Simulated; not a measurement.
# InGaAs2: scans of the energy surface, part 2 of 3

Aim: for InGaAs2, disturb the structure and relax it again and break the symmetry and see whether a relaxation comes back.

DFT PBEsol, scalar-relativistic, plane waves, PAW. The steps go on from the part before.

## (5) Relaxing from there

Contents of input.yaml:

```yaml
crystal:
  lattice:
    - [4.0277212093, 0.382235125, -0.053388444]
    - [0.382235125, 4.5546206328, -0.4565293166]
    - [-0.076060911, -0.6504035919, 5.9084792868]
  atoms:
    - { symbol: In, position: [0.0053942915, -0.0659706593, 0.5383919807] }
    - { symbol: Ga, position: [0.56357452, 0.6845181989, 0.0197111269] }
    - { symbol: As, position: [0.465576251, -0.0666189404, 0.6943329017] }
    - { symbol: As, position: [-0.0345450625, 0.4480714008, 0.2475639907] }
basis:
  ecutwfc: 420
kpoints:
  mp_grid: { grid: [8, 8, 6] }
hamiltonian:
  xc: pbesol
scf:
  occupations: { method: gaussian, width: 0.15 }
output:
  forces: true
  stress: true
  eigenvalues: true
relax:
  adjacent_minimum: "off"
  f_tol: 0.01
  max_steps: 80
  cell: { stress_tol: 0.1 }
```

Started as:

```console
dft run input.yaml --threads 2 --pin off --max-ram 5120MiB --backend cpu --events-out ev --progress --plain --runs-dir out
```

Output:

```text
Warning: RAYON_NUM_THREADS=2 ignored (pool sized by the plan → 2); use --threads N
Engine: dft, x86_64-unknown-linux-gnu
Pseudopotentials: kind: paw
Pseudopotential: In, paw, valence charge 13, recommended cutoff 420 eV (normal), In.paw
Pseudopotential: Ga, paw, valence charge 13, recommended cutoff 420 eV (normal), Ga.paw
Pseudopotential: As, paw, valence charge 15, recommended cutoff 420 eV (normal), As.paw
Functional definition: PBEsol
  exchange = pbesol_x
  correlation = pbesol_c
Crystal: 4 atoms, lattice volume = 106.338 Å³
Basis set: ecut = 420 eV, 2073 PW (Γ), exchange–correlation on 60×64×80 points (8 copies of the dense FFT grid, shifted against one another)
Bands: 34, of which v1, the nominal top of the filled ones, is band 28 counted from 1 (27 counted from 0)
Symmetry: 1 space group operations
Space group: P1 (ITA 1), of the structure as read, at distance tolerance 4.7e-5 Å
k-points: 196 of 384 (time reversal used)
Non-local potential: In, projectors of the file, l = 0: 2, l = 1: 2, l = 2: 2, l = 3: 2
Non-local potential: Ga, projectors of the file, l = 0: 2, l = 1: 2, l = 2: 3, l = 3: 1
Non-local potential: As, projectors of the file, l = 0: 2, l = 1: 2, l = 2: 3, l = 3: 1
PAW form: soft (Blöchl's): semilocal exchange-correlation on the pseudo side does not see the compensation charge
PAW frozen core: In, regenerated for the run's functional, and the local potential with it (the file was generated under x = pbe(κ = 0.804, μ = 0.2195149727645171), c = pbe(β = 0.06672455060314922))
PAW frozen core: Ga, regenerated for the run's functional, and the local potential with it (the file was generated under x = pbe(κ = 0.804, μ = 0.2195149727645171), c = pbe(β = 0.06672455060314922))
PAW frozen core: As, regenerated for the run's functional, and the local potential with it (the file was generated under x = pbe(κ = 0.804, μ = 0.2195149727645171), c = pbe(β = 0.06672455060314922))
PAW one-centre angular grid: In, 590 points (default); XC on 64 Gauss nodes
PAW one-centre angular grid: Ga, 590 points (default); XC on 64 Gauss nodes
PAW one-centre angular grid: As, 590 points (default); XC on 64 Gauss nodes
Initial density: superposition of atomic densities (neutral atoms: chi_scale 0, normalization atom), corrected by the library's trained network
Initial wavefunctions: pseudopotential atomic-orbital guess
Functional: x = pbesol(κ = 0.804, μ = 0.12345679012345678), c = pbesol(β = 0.046)
SCF iter   1: F=—  HF=-18890.816022 eV  |F-HF|=—  |Δ(HF+E_count)|=         —  Δρ=3.21e-3  dr2=1.79e-2  ethr=1.77e-3  ⟨swp⟩=6.3  Hψ=26084  notcnv=0
preconditioner: auto → LDOS  [metal: Δε(μ)=0.001 eV  Ē_g=13.997 eV  σ=0.150 eV  W_gap=0.01  n_scr=28 (ndim 8)  ℏωp=21.6 eV  f_vac=0.051  D(μ)=1.74/eV (n_scr^D=8)  β→1.0]
SCF iter   2: F=—  HF=-18890.814875 eV  |F-HF|=—  |Δ(HF+E_count)|=   1.15e-3  Δρ=2.17e-3  dr2=4.48e-3  ethr=3.20e-5  ⟨swp⟩=2.0  Hψ=13758  notcnv=0  defer=4
SCF iter   3: F=—  HF=-18890.812520 eV  |F-HF|=—  |Δ(HF+E_count)|=   2.36e-3  Δρ=6.06e-4  dr2=3.48e-4  ethr=8.01e-6  ⟨swp⟩=2.0  Hψ=11967  notcnv=0  defer=4
SCF iter   4: F=—  HF=-18890.812320 eV  |F-HF|=—  |Δ(HF+E_count)|=   2.00e-4  Δρ=1.92e-4  dr2=5.34e-5  ethr=6.21e-7  ⟨swp⟩=3.0  Hψ=13091  notcnv=0  defer=4
SCF iter   5: F=—  HF=-18890.812301 eV  |F-HF|=—  |Δ(HF+E_count)|=   1.88e-5  Δρ=4.20e-5  dr2=2.51e-6  ethr=9.53e-8  ⟨swp⟩=2.0  Hψ=10050  notcnv=0  defer=4
SCF iter   6: F=—  HF=-18890.812302 eV  |F-HF|=—  |Δ(HF+E_count)|=   1.09e-6  Δρ=1.56e-5  dr2=3.05e-7  ethr=4.48e-9  ⟨swp⟩=2.0  Hψ=11381  notcnv=0  defer=4
SCF iter   7: F=-18890.812302 eV  HF=-18890.812302 eV  |F-HF|=4.81e-9  |Δ(HF+E_count)|=   1.79e-7  Δρ=4.64e-6  dr2=2.76e-8  ethr=1.79e-10  ⟨swp⟩=9.5  Hψ=30541  notcnv=0
SCF 1 converged in 7 iterations: F = -18890.812302 eV  dr2 = 2.76e-8
relax step   1: F+E_penalty+E_count = -18890.81230247 eV  Δ(F+E_penalty+E_count) = +0.000e0 eV  max|allowed force component| = 7.843e0 eV/Å  Δτ_max = 0.0000 Å  P = +12.154 GPa  Ω = 106.338 Å³  (7 SCF iters, dr2 threshold 1.00e-7 eV, accepted)
Crystal: 4 atoms, lattice volume = 109.904 Å³
Basis set: ecut = 420 eV, 2135 PW (Γ), exchange–correlation on 60×64×80 points (8 copies of the dense FFT grid, shifted against one another)
Initial density: handed on by an earlier stage of this run
Initial wavefunctions: those handed on with the density
iter 1 solved again at ethr=2.30e-4 eV; its pass at ethr=3.10e-3 eV (dr2=1.29e-1 eV) is discarded
SCF iter   1: F=—  HF=-18893.107415 eV  |F-HF|=—  |Δ(HF+E_count)|=         —  Δρ=1.23e-2  dr2=1.30e-1  ethr=2.30e-4  ⟨swp⟩=1.0  Hψ=36019  notcnv=0
preconditioner: auto → LDOS  [metal: Δε(μ)=0.006 eV  Ē_g=13.846 eV  σ=0.150 eV  W_gap=0.02  n_scr=28 (ndim 8)  ℏωp=21.3 eV  f_vac=0.061  D(μ)=1.38/eV (n_scr^D=4)  β→1.0]
SCF iter   2: F=—  HF=-18893.095638 eV  |F-HF|=—  |Δ(HF+E_count)|=   1.18e-2  Δρ=7.62e-3  dr2=7.43e-2  ethr=2.30e-4  ⟨swp⟩=2.8  Hψ=12919  notcnv=0
SCF iter   3: F=—  HF=-18893.065194 eV  |F-HF|=—  |Δ(HF+E_count)|=   3.04e-2  Δρ=1.14e-3  dr2=1.63e-3  ethr=1.33e-4  ⟨swp⟩=2.0  Hψ=11096  notcnv=0
SCF iter   4: F=—  HF=-18893.064749 eV  |F-HF|=—  |Δ(HF+E_count)|=   4.45e-4  Δρ=2.79e-4  dr2=8.09e-5  ethr=2.92e-6  ⟨swp⟩=2.0  Hψ=12174  notcnv=0
SCF iter   5: F=—  HF=-18893.064710 eV  |F-HF|=—  |Δ(HF+E_count)|=   3.94e-5  Δρ=8.60e-5  dr2=6.54e-6  ethr=1.45e-7  ⟨swp⟩=2.0  Hψ=12165  notcnv=0
SCF iter   6: F=—  HF=-18893.064712 eV  |F-HF|=—  |Δ(HF+E_count)|=   2.56e-6  Δρ=2.46e-5  dr2=5.17e-7  ethr=1.17e-8  ⟨swp⟩=2.0  Hψ=10210  notcnv=0
SCF iter   7: F=-18893.064712 eV  HF=-18893.064712 eV  |F-HF|=1.36e-7  |Δ(HF+E_count)|=   1.83e-7  Δρ=8.77e-6  dr2=7.93e-8  ethr=7.14e-10  ⟨swp⟩=6.4  Hψ=31156  notcnv=0
SCF 2 converged in 7 iterations: F = -18893.064712 eV  dr2 = 7.93e-8
relax step   2: F+E_penalty+E_count = -18893.06471219 eV  Δ(F+E_penalty+E_count) = -2.252e0 eV  max|allowed force component| = 2.066e0 eV/Å  Δτ_max = 0.1946 Å  P = +2.330 GPa  Ω = 109.904 Å³  energy of the carried Pulay correction = -8.412e-4 eV  (7 SCF iters, dr2 threshold 4.00e-7 eV, accepted)
Crystal: 4 atoms, lattice volume = 106.357 Å³
Basis set: ecut = 420 eV, 2069 PW (Γ), exchange–correlation on 60×64×80 points (8 copies of the dense FFT grid, shifted against one another)
iter 1 solved again at ethr=1.28e-4 eV; its pass at ethr=3.10e-3 eV (dr2=7.18e-2 eV) is discarded
SCF iter   1: F=—  HF=-18894.133509 eV  |F-HF|=—  |Δ(HF+E_count)|=         —  Δρ=1.16e-2  dr2=7.24e-2  ethr=1.28e-4  ⟨swp⟩=1.8  Hψ=39808  notcnv=0
preconditioner: auto → LDOS  [metal: Δε(μ)=0.008 eV  Ē_g=13.896 eV  σ=0.150 eV  W_gap=0.03  n_scr=28 (ndim 8)  ℏωp=21.6 eV  f_vac=0.053  D(μ)=0.97/eV (n_scr^D=2)  β→1.0]
SCF iter   2: F=—  HF=-18894.121986 eV  |F-HF|=—  |Δ(HF+E_count)|=   1.15e-2  Δρ=3.99e-3  dr2=2.04e-2  ethr=1.28e-4  ⟨swp⟩=2.7  Hψ=13174  notcnv=0
SCF iter   3: F=—  HF=-18894.114581 eV  |F-HF|=—  |Δ(HF+E_count)|=   7.41e-3  Δρ=1.06e-3  dr2=1.42e-3  ethr=3.64e-5  ⟨swp⟩=3.0  Hψ=13630  notcnv=0
SCF iter   4: F=—  HF=-18894.113981 eV  |F-HF|=—  |Δ(HF+E_count)|=   6.00e-4  Δρ=3.31e-4  dr2=9.32e-5  ethr=2.54e-6  ⟨swp⟩=3.0  Hψ=13534  notcnv=0
SCF iter   5: F=—  HF=-18894.113929 eV  |F-HF|=—  |Δ(HF+E_count)|=   5.16e-5  Δρ=7.44e-5  dr2=9.87e-6  ethr=1.66e-7  ⟨swp⟩=3.0  Hψ=11137  notcnv=0
SCF iter   6: F=—  HF=-18894.113930 eV  |F-HF|=—  |Δ(HF+E_count)|=   2.02e-7  Δρ=2.97e-5  dr2=1.04e-6  ethr=1.76e-8  ⟨swp⟩=2.0  Hψ=10204  notcnv=0
SCF iter   7: F=-18894.113930 eV  HF=-18894.113930 eV  |F-HF|=4.32e-8  |Δ(HF+E_count)|=   2.04e-7  Δρ=8.30e-6  dr2=7.05e-8  ethr=7.14e-10  ⟨swp⟩=7.1  Hψ=35972  notcnv=0
SCF 3 converged in 7 iterations: F = -18894.113930 eV  dr2 = 7.05e-8
relax step   3: F+E_penalty+E_count = -18894.11392983 eV  Δ(F+E_penalty+E_count) = -1.049e0 eV  max|allowed force component| = 1.389e0 eV/Å  Δτ_max = 0.1945 Å  P = -0.134 GPa  Ω = 106.357 Å³  energy of the carried Pulay correction = -4.460e-6 eV  (7 SCF iters, dr2 threshold 4.00e-7 eV, accepted)
[... from here on, the SCF cycles and remarks between the steps are left out ...]
relax step   4: F+E_penalty+E_count = -18894.83526997 eV  Δ(F+E_penalty+E_count) = -7.213e-1 eV  max|allowed force component| = 1.152e0 eV/Å  Δτ_max = 0.1951 Å  P = -1.414 GPa  Ω = 104.111 Å³  energy of the carried Pulay correction = +5.399e-4 eV  (9 SCF iters, dr2 threshold 4.00e-7 eV, accepted)
relax step   5: F+E_penalty+E_count = -18895.29092390 eV  Δ(F+E_penalty+E_count) = -4.557e-1 eV  max|allowed force component| = 8.009e-1 eV/Å  Δτ_max = 0.2000 Å  P = -1.492 GPa  Ω = 103.489 Å³  energy of the carried Pulay correction = +6.927e-4 eV  (9 SCF iters, dr2 threshold 4.00e-7 eV, accepted)
relax step   6: F+E_penalty+E_count = -18895.56119970 eV  Δ(F+E_penalty+E_count) = -2.703e-1 eV  max|allowed force component| = 3.229e-1 eV/Å  Δτ_max = 0.2000 Å  P = -0.537 GPa  Ω = 102.026 Å³  energy of the carried Pulay correction = +1.056e-3 eV  (9 SCF iters, dr2 threshold 4.00e-7 eV, accepted)
relax step   7: F+E_penalty+E_count = -18895.60298899 eV  Δ(F+E_penalty+E_count) = -4.179e-2 eV  max|allowed force component| = 1.936e-2 eV/Å  Δτ_max = 0.1247 Å  P = -0.080 GPa  Ω = 101.439 Å³  energy of the carried Pulay correction = +1.203e-3 eV  (6 SCF iters, dr2 threshold 4.00e-7 eV, accepted)
relax step   8: F+E_penalty+E_count = -18895.60378816 eV  Δ(F+E_penalty+E_count) = -7.992e-4 eV  max|allowed force component| = 1.315e-2 eV/Å  Δτ_max = 0.0196 Å  P = +0.000 GPa  Ω = 101.316 Å³  energy of the carried Pulay correction = +1.234e-3 eV  (5 SCF iters, dr2 threshold 3.46e-7 eV, accepted)
relax step   9: F+E_penalty+E_count = -18895.60389593 eV  Δ(F+E_penalty+E_count) = -1.078e-4 eV  max|allowed force component| = 4.136e-3 eV/Å  Δτ_max = 0.0036 Å  P = -0.000 GPa  Ω = 101.317 Å³  energy of the carried Pulay correction = +1.234e-3 eV  (5 SCF iters, dr2 threshold 1.08e-8 eV, accepted)
relax step  10: F+E_penalty+E_count = -18895.60618772 eV  Δ(F+E_penalty+E_count) = -2.292e-3 eV  max|allowed force component| = 4.110e-3 eV/Å  Δτ_max = 0.0000 Å  P = +0.036 GPa  Ω = 101.317 Å³  stress off target by 1.36e-1 GPa  SCF on the basis re-selected at this cell (its energy is not comparable with the rows above)  (7 SCF iters)
relax step  11: F+E_penalty+E_count = -18895.60626056 eV  Δ(F+E_penalty+E_count) = -7.283e-5 eV  max|allowed force component| = 3.835e-4 eV/Å  Δτ_max = 0.0013 Å  P = +0.004 GPa  Ω = 101.369 Å³  energy of the carried Pulay correction = -9.936e-6 eV  (3 SCF iters, dr2 threshold 4.60e-8 eV, accepted)
iter 1 solved again at ethr=2.79e-7 eV; its pass at ethr=3.10e-3 eV (dr2=1.56e-4 eV) is discarded
SCF iter   1: F=—  HF=-18895.606264 eV  |F-HF|=—  |Δ(HF+E_count)|=         —  Δρ=2.93e-5  dr2=5.86e-8  ethr=2.79e-7  ⟨swp⟩=2.0  Hψ=40175  notcnv=0
eigensolver tolerance schedule: the retry pair's looser diagonalisation over-reported the residual by 2670.55 of it (diagonalisation noise at 0.32 of the residual, at the tolerance the schedule requests for it); recorded, not acted on — ethr = c·dr2/N_el stays at c = 1.0e-1
SCF iter   2: F=—  HF=-18895.606270 eV  |F-HF|=—  |Δ(HF+E_count)|=   6.40e-6  Δρ=1.50e-5  dr2=2.16e-8  ethr=1.05e-10  ⟨swp⟩=2.0  Hψ=12181  notcnv=0
SCF iter   3: F=—  HF=-18895.606272 eV  |F-HF|=—  |Δ(HF+E_count)|=   2.08e-6  Δρ=1.57e-6  dr2=2.47e-9  ethr=3.85e-11  ⟨swp⟩=2.0  Hψ=10098  notcnv=0
SCF iter   4: F=—  HF=-18895.606272 eV  |F-HF|=—  |Δ(HF+E_count)|=   4.86e-9  Δρ=1.12e-6  dr2=2.89e-10  ethr=4.40e-12  ⟨swp⟩=2.0  Hψ=12123  notcnv=0
SCF iter   5: F=-18895.606272 eV  HF=-18895.606272 eV  |F-HF|=4.15e-9  |Δ(HF+E_count)|=   6.27e-9  Δρ=6.90e-7  dr2=7.00e-11  ethr=1.00e-12  ⟨swp⟩=4.2  Hψ=22684  notcnv=0
SCF 12 converged in 5 iterations: F = -18895.606272 eV  dr2 = 7.00e-11
relax step  12: F+E_penalty+E_count = -18895.60627205 eV  Δ(F+E_penalty+E_count) = -1.149e-5 eV  max|allowed force component| = 3.871e-4 eV/Å  Δτ_max = 0.0000 Å  P = +0.004 GPa  Ω = 101.369 Å³  stress off target by 1.92e-2 GPa  SCF on the basis re-selected at this cell (its energy is not comparable with the rows above)  (5 SCF iters)
basis re-selected at this cell: Δ(F+E_penalty+E_count) = -1.149e-5 eV, ΔP = -0.000 GPa vs the last step (what re-selecting the basis moved, of the pressure what is left beyond the Pulay correction that the steps carried, after the strain that the cell walked since its last selection, with what the two solves' SCF thresholds leave and, on support functions, any second-order correction that the steps lacked; it is no measure of the basis error at this ecutwfc). This SCF's stress stands 1.92e-2 GPa from its target on what of the cell is left free (relax.cell.stress_tol is 1.00e-1 GPa) and its largest allowed force component is 3.87e-4 eV/Å (relax.f_tol is 1.00e-2 eV/Å): within both
SCF converged after 5 iterations
Free energy (F): -18895.606272 eV
Harris-Foulkes:  -18895.606272 eV  (|F-HF|=4.15e-9)
Internal energy: -18895.605439 eV  (E = F + TS)
E sigma→0 (E₀):  -18895.605855 eV
Entropy (-TS):   -0.000833 eV (-0.208 meV/atom)
Fermi energy:    7.863535 eV
--- Per-component energies (eV) ---
  E_band       = -638.441389
  E_kinetic    = 566.000980
  E_local      = -7265.666062  (includes V_loc(G=0)·N_el)
  E_nonlocal   = -542.018360
  E_hartree    = 3586.460923
  E_xc         = -438.964320
  E_vxc        = -316.033946  (∫ρ·V_xc dr)
  E_paw        = -9620.570876  (= ΣΔE_a)
  E_vpaw       = -253.646132  (= ΣTr[D̂ρ^β])
  E_aug_tail   = -0.000077  (compensation charges beyond the density's cutoff)
  E_ewald      = -5183.879384
  E_core_change = 3.031738  (= ΣΔE_core)
  E_smearing   = -0.000833  (= −TS)
  E_closure    = -0.000000  (closes the sum)
  Σ components = -18895.606272   (vs F -18895.606272, Δ=0.00e0)
--- Forces (eV/Å), atoms counted from 1 ---
  atom   1  In    -0.00008933    -0.00012143     0.00006901
  atom   2  Ga    -0.00005587    -0.00000211     0.00004105
  atom   3  As     0.00002290     0.00011516    -0.00038707
  atom   4  As     0.00012275     0.00000902     0.00027693
  max |Σ_I F_I| component: 6.42e-7 eV/Å
--- Stress (GPa, compression-positive) ---
        0.004326      -0.014129      -0.003002
       -0.014129       0.002907       0.003609
       -0.003002       0.003609       0.004255
  P = ⅓ Tr σ = 0.0038 GPa (0.038 kbar)
--- Band table (eV; the first three rows and the last of 196) ---
  k-point 0: bands = ["-27.3398", "-27.3398", "-27.3377", "-27.3374", "-27.3313", "-27.3313", "-27.3249", "-27.3248", "-27.3247", "-27.3241", "-7.1093", "-7.0374", "-7.0373", "-7.0035", "-6.9713", "-6.6561", "-6.5152", "-6.5151", "-6.4496", "-6.4269", "-4.4940", "-2.2769", "1.4406", "5.2373", "5.2378", "7.6102", "7.6170", "7.7918", "7.7951", "9.2636", "9.5750", "11.5553", "11.5567", "11.5799"]
  k-point 1: bands = ["-27.3398", "-27.3398", "-27.3377", "-27.3374", "-27.3313", "-27.3313", "-27.3249", "-27.3248", "-27.3247", "-27.3241", "-7.1080", "-7.0371", "-7.0370", "-7.0033", "-6.9713", "-6.6623", "-6.5159", "-6.5159", "-6.4486", "-6.4269", "-4.3957", "-2.5226", "1.8042", "5.3387", "5.3393", "6.3104", "7.5102", "7.5130", "8.8368", "9.2411", "9.8859", "11.2498", "11.9587", "11.9622"]
  k-point 2: bands = ["-27.3398", "-27.3398", "-27.3376", "-27.3374", "-27.3313", "-27.3313", "-27.3249", "-27.3247", "-27.3247", "-27.3242", "-7.1052", "-7.0364", "-7.0363", "-7.0029", "-6.9712", "-6.6745", "-6.5174", "-6.5173", "-6.4467", "-6.4270", "-4.1167", "-3.0451", "2.6813", "5.0264", "5.6197", "5.6207", "6.9366", "6.9385", "9.3748", "9.6748", "10.4844", "10.8063", "12.9062", "12.9124"]
  k-point 195: bands = ["-27.3407", "-27.3396", "-27.3365", "-27.3364", "-27.3318", "-27.3312", "-27.3248", "-27.3248", "-27.3240", "-27.3240", "-7.0928", "-7.0928", "-7.0117", "-6.9887", "-6.9877", "-6.6233", "-6.6232", "-6.4715", "-6.4677", "-6.4161", "-2.2164", "-2.2161", "1.0722", "2.1918", "4.4789", "4.5877", "4.6743", "4.6745", "12.0029", "12.0771", "12.1372", "12.1393", "12.7613", "12.7639"]
--- Relaxed structure (10 steps of the walk, 10 accepted, 2 SCFs on fresh bases) ---
  F+E_penalty+E_count = -18895.60627205 eV   max|allowed force component| = 3.871e-4 eV/Å   (the final SCF, on the basis selected at the relaxed cell)
  cell:  # Å, volume = 101.3692 Å³
    - [4.1440504021787765, 0.0012704599409943734, 0.00022287891431698598]
    - [0.0014013286012469995, 4.144137475778044, -0.00013614904040781806]
    - [0.00013836141538929939, -0.0003499235374312404, 5.9026483937265]
  atoms:
    - { symbol: In, position: [2.5297796643064133e-5, 3.481286648048735e-5, 0.49999732493737586] }
    - { symbol: Ga, position: [0.4999942478459475, 0.49998783685559833, -1.7798068426153808e-6] }
    - { symbol: As, position: [0.5000020864114803, -2.8935326419129444e-5, 0.7697528852458615] }
    - { symbol: As, position: [-2.163205407118755e-5, 0.5000062856043401, 0.2302515696236047] }
```

Run time: 9.3 min. Hardware: 2 threads of AMD EPYC 7R43 (Zen 3), shared host; peak memory 0.89 GiB.

Relaxation path:

| step | E - E(step 1) (eV/cell) | largest force component (eV/Å) | pressure (GPa) | volume (Å³) |
| --- | --- | --- | --- | --- |
| 1 | 0.0000 | 7.8426 | 12.15 | 106.34 |
| 2 | -2.2524 | 2.0660 | 2.33 | 109.90 |
| 3 | -3.3016 | 1.3891 | -0.13 | 106.36 |
| 4 | -4.0230 | 1.1521 | -1.41 | 104.11 |
| 5 | -4.4786 | 0.8009 | -1.49 | 103.49 |
| 6 | -4.7489 | 0.3229 | -0.54 | 102.03 |
| 7 | -4.7907 | 0.0194 | -0.08 | 101.44 |
| 8 | -4.7915 | 0.0131 | 0.00 | 101.32 |
| 9 | -4.7916 | 0.0041 | 0.00 | 101.32 |
| 10 | -4.7939 | 0.0041 | 0.04 | 101.32 |
| 11 | -4.7940 | 0.0004 | 0.00 | 101.37 |
| 12 | -4.7940 | 0.0004 | 0.00 | 101.37 |

Step 1 is the start. Steps 10, 12 each repeat the geometry before them on a plane-wave basis chosen anew, so the energy can jump there without any move.

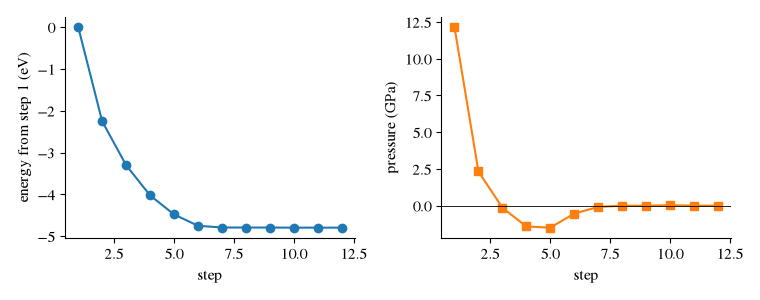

Energy and pressure along the relaxation.

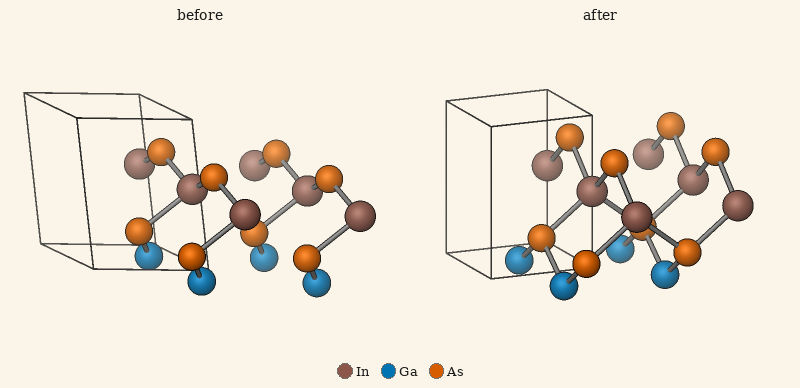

Before and after, at one scale.

|  | before | after | change |
| --- | --- | --- | --- |
| a (Å) | 4.046 | 4.144 | +2.4 % |
| b (Å) | 4.593 | 4.144 | -9.8 % |
| c (Å) | 5.945 | 5.903 | -0.7 % |
| α (°) | 102.02 | 90.01 | -11.8 % |
| β (°) | 92.07 | 90.00 | -2.3 % |
| γ (°) | 79.76 | 89.96 | +12.8 % |
| volume (Å³/atom) | 26.58 | 25.34 | -4.7 % |
| shortest distance (Å) | 2.050 | 2.478 | +20.9 % |
| space group (0.01 Å) | P1 | P-4m2 | changed |

(Continued in part 3 of 3.)
